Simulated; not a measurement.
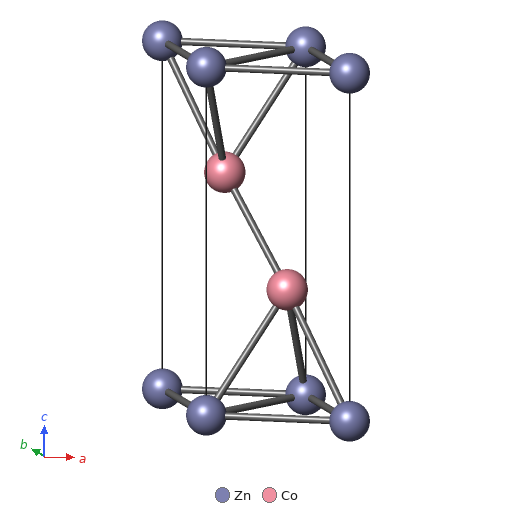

System: ZnCo₂, space group P-3m1 (No. 164). The picture shows the cell.

Starting cell:
```xyz
3
Lattice="2.5695 0.0000 0.0000 -1.2848 2.2253 0.0000 0.0000 0.0000 6.2071" Properties=species:S:1:pos:R:3 pbc="T T T"
Zn    0.0000    0.0000    0.0000
Co    0.0000    1.4835    4.0549
Co    1.2848    0.7418    2.1522
```

Computed with an electronic-structure code: several magnetic starts of one crystal ranked at fixed atoms, signs over the magnetic atoms (u up, d down); plane-wave DFT of a periodic cell. Level: r2SCAN.

- cell charge: 0 e
- exact exchange fraction: 0
- potentials: PAW default
- wave cutoff: 500 eV
- k mesh: 18x18x8
- occupation rule: Gaussian
- occupation width: 0.1 eV

Describe the result: the energy above the lowest of each magnetic start. The cases: non-magnetic; ferromagnetic.

Among these starts the lowest is ferromagnetic; non-magnetic is 335 meV/atom higher.

| magnetic start | energy above the lowest (meV/atom) | largest site moment (μB) | final order |
| --- | --- | --- | --- |
| non-magnetic | 335 | 0.000 | non-magnetic |
| ferromagnetic | 0 | 1.893 | ferromagnetic |

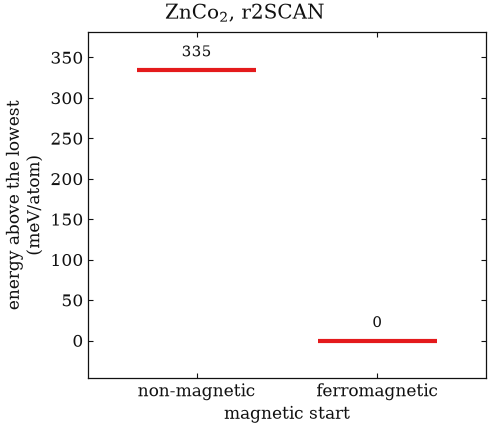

Limits of the calculation: not tested for a lower state; the state may not be the lowest.

Time and hardware: of two timed runs behind this (r2SCAN single point; inputs of 3 atoms), the shorter took 26 s of wall time and the longer 99 s, on one thread of AMD EPYC 7B13 (Zen 3). Launch command: `dft run input.yaml --threads 1 --pin off --max-ram 2560MiB --backend cpu --events-out ev --progress --plain --runs-dir out`. The hosts were shared with other jobs. The program was a development build.
